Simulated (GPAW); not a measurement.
## CrClO: two couplings from three orders, and a test

Can a spin model with two couplings foretell the energy of a further order of CrClO?

Calculated with GPAW 26.7.0; PBE with U = 3.5 eV on Cr d; plane waves with GPAW's PAW setups, scalar-relativistic.

**1. The structure**

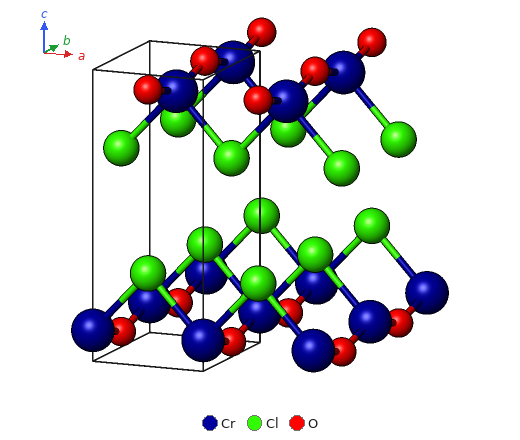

Start, viewed slightly off an axis; chromium blue, chlorine green, oxygen red. 2×2×1 cells are drawn. Some periodic images of atoms are drawn too.

Structure file:

```
Cr Cl O
1.0
     3.19008    0.00000    0.00000
     0.00000    3.86656    0.00000
     0.00000    0.00000    7.95246
Cr Cl O
2 2 2
Direct
  0.00000 0.00000 0.10604
  0.50000 0.50000 0.89396
  0.00000 0.50000 0.68142
  0.50000 0.00000 0.31858
  0.50000 0.00000 0.94782
  0.00000 0.50000 0.05218
```

The cell comes from a database of computed structures and need not be the stable phase.

**2. The parallel order**

All energies count from this run. A Hubbard U of customary size acts on the open shell; it was not fitted to this crystal.

The input, order1.py:

```python
import json
import numpy as np
from ase import Atoms
from ase.parallel import paropen, parprint
from gpaw import GPAW

atoms = Atoms(['Cr', 'Cr', 'Cl', 'Cl', 'O', 'O'],
    cell=[[3.19007562, 0.0, 0.0],
         [0.0, 3.86656054, 0.0],
         [0.0, 0.0, 7.95246044]],
    scaled_positions=[[0.0, 0.0, 0.10604032],
         [0.5, 0.5, 0.89395968],
         [0.0, 0.5, 0.68142194],
         [0.5, 0.0, 0.31857806],
         [0.5, 0.0, 0.9478179],
         [0.0, 0.5, 0.0521821]],
    pbc=True,
    magmoms=[3.0, 3.0, 0.0, 0.0, 0.0, 0.0])
atoms.calc = GPAW(mode={'name': 'pw', 'ecut': 700},
    xc='PBE',
    kpts={'size': (8, 6, 4), 'gamma': True},
    occupations={'name': 'fermi-dirac', 'width': 0.05},
    convergence={'density': 1e-05, 'energy': 1e-05},
    maxiter=200,
    setups={'Cr': ':d,3.5'},
    symmetry={'tolerance': 1e-4},
    txt='order1.txt')
e = atoms.get_potential_energy(force_consistent=True)
res = {'free_energy': e, 'energy_sigma0': atoms.get_potential_energy(), 'fermi_energy': atoms.calc.get_fermi_level()}
res['moments'] = atoms.get_magnetic_moments().tolist()
res['total'] = atoms.get_magnetic_moment()
parprint('site moments (muB):', np.round(res['moments'], 3))
parprint(f"total moment: {res['total']:.3f} muB")
parprint(f'free energy: {e:.6f} eV')
atoms.calc.write('order1.gpw')
n = atoms.calc.get_pseudo_density()
up, down = (atoms.calc.get_pseudo_density(spin=i) for i in (0, 1))
np.savez('grids.npz', density=n, spin=up - down)
with paropen('results.json', 'w') as f:
    json.dump(res, f)
```

Started as:

```
$ OMP_NUM_THREADS=1 mpirun -n 4 gpaw python order1.py > order1.log
```

Numbers of over 12 decimals in the logs are rounded to 6 here.

The log of the run:

```text
site moments (muB): [ 2.891  2.891 -0.017 -0.017 -0.031 -0.031]
total moment: 6.000 muB
free energy: -40.502566 eV

--- order1.txt ---
Input parameters:
  mode=PW(ecut=700),
  convergence={'density': 1e-05, 'energy': 1e-05},
  kpts=MonkhorstPack(size=(8, 6, 4), gamma=True),
  maxiter=200,
  occupations=Occupations(name='fermi-dirac', width=0.05),
  setups={'Cr': ':d,3.5'},
  symmetry=Symmetry(tolerance=0.0001),
[...]
|         25 |         6.392 |     0.000 |         8.351 |     0.000 |
|         26 |         9.151 |     0.000 |         9.487 |     0.000 |
|        ... |               |           |               |           |
|         30 |        13.231 |     0.000 |        13.935 |     0.000 |

Gap: 2.537 eV
Transition (v -> c):
  (s=0, k=2, n=21, [0.00, 0.00, 0.50]) -> (s=0, k=26, n=22, [0.25, 0.00, 0.50])
Direct/indirect transitions are different
Direct gap: 2.696 eV
Transition at: (s=0, k=2, n=21, [0.00, 0.00, 0.50])

[key lines of the parts left out:]
Free energy:     -40.502566
Converged in 15 steps
dipole moment: (-28.693562, -34.778296, 0.000099)  # |e|*Ang
Fermi level: 4.061
```

Elapsed: 65 s, on 4 MPI ranks of Intel Xeon Platinum 8375C at 2.90GHz (Ice Lake), shared host; peak memory 1.2 GiB; 4.3 min of CPU time.

Spin moment in the augmentation sphere by atom:

```csv
atom,spin moment in the augmentation sphere (μB)
Cr1,2.89
Cr2,2.89
Cl3,-0.02
Cl4,-0.02
O5,-0.03
O6,-0.03
```

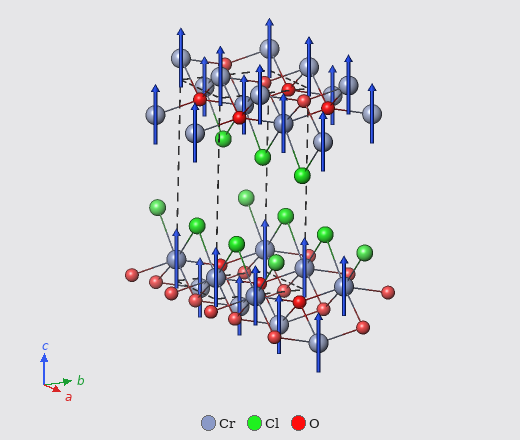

Spin moment in the augmentation sphere as arrows, the longest 2.89 μB. Up and down stand for the sign. Arrows give size and sign along the axis of quantisation, drawn up and down the page. 2×1×1 cells are drawn. Some periodic images of atoms are drawn too.

This step gave:

| Item | Value |
| --- | --- |
| magnetization | 6 μB |
| final state | ferromagnetic |

After 15 cycles the largest moment stands at 2.89 μB.

**3. The orders used for the fit**

The other orders were run with the same settings, on meshes that hold the same points. Free energies (smearing 0.05 eV, its entropy term included) are divided by the number of Cr atoms; q is in fractions of the reciprocal vectors of the first run's cell.

```csv
order,atoms,mesh,free energy (eV),eV per Cr,largest moment (μB)
F ++,6,8×6×4,-40.5026,-20.2513,2.89
AF +-,6,8×6×4,-40.4775,-20.2387,2.87
"AF q=(1/2,0,0) +-+-",12,4×6×4,-80.9595,-20.2399,2.87
```

**4. Counting neighbours**

With E = −Σ J e_i·e_j over ordered pairs of unit vectors, turning a neighbour from parallel to opposed costs 2J a Cr atom. So an order lies 2 Σ n J over the parallel one, n being the opposed neighbours in each shell.

```
shell  distance (Å)  neighbours  opposed in AF +-  opposed in AF q=(1/2,0,0) +-+-  opposed in AF q=(0,1/2,0) +-+-
   J1          3.02           4                 4                               2                               2
   J2          3.19           2                 0                               2                               0
   J3          3.87           2                 0                               0                               2
```

Only J1 and J2 are kept.

**5. Solving**

```
2 × 4 × J1 = +12.54 meV    (AF +-)
2 × 2 × J1 + 2 × 2 × J2 = +11.40 meV    (AF q=(1/2,0,0) +-+-)
J1 = +1.57 meV
J2 = +1.28 meV
```

**6. The test**

The couplings now give the orders that were left out:

```
2 × 2 × (+1.57) = +6.28 meV    (AF q=(0,1/2,0) +-+-)
```

The runs themselves:

```csv
order,atoms,mesh,free energy (eV),eV per Cr,largest moment (μB),over the parallel order (meV),foretold (meV)
"AF q=(0,1/2,0) +-+-",12,8×3×4,-80.9162,-20.2290,2.86,+22.24,+6.28
```

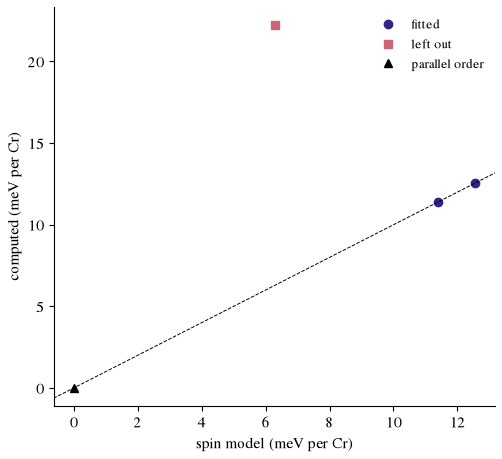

Computed energies of the orders against the model; the dashed line marks agreement.

**7. What came out**

| Property | Result |
| --- | --- |
| J1 (Cr–Cr at 3.02 Å) | 1.57 meV |
| J2 (Cr–Cr at 3.19 Å) | 1.28 meV |
| largest miss on the orders left out | 16 meV |

What this shows: The model misses the order left out by 16 meV, 72 % of the span of the orders, so it fails: these couplings alone don't describe the crystal. The first dropped shell that the test feels is J3 at 3.87 Å. The site moments spread by 1.1 % over the orders. The couplings are effective ones: further shells with opposed neighbours are folded into them or show in the miss. No mean-field temperature is given: it needs a model that holds, an unfrustrated order and couplings in all three dimensions.

[Logs and program files are shortened in this print: banners, set-up blocks, solver, clock and traceback lines can be left out without a mark of their own.]

[Logs are printed without paths, hosts, clocks, repeated set-up lines and the standing remarks that a program may print on its own settings, such as how far it seeks lower states.]

[Hosts, paths, dates, database ids (printed as entryN), source tags and the programs' standing remarks are cut or masked in the printed files.]

[Where a cell is said to come from a database of computed structures, the database is the Materials Project.]
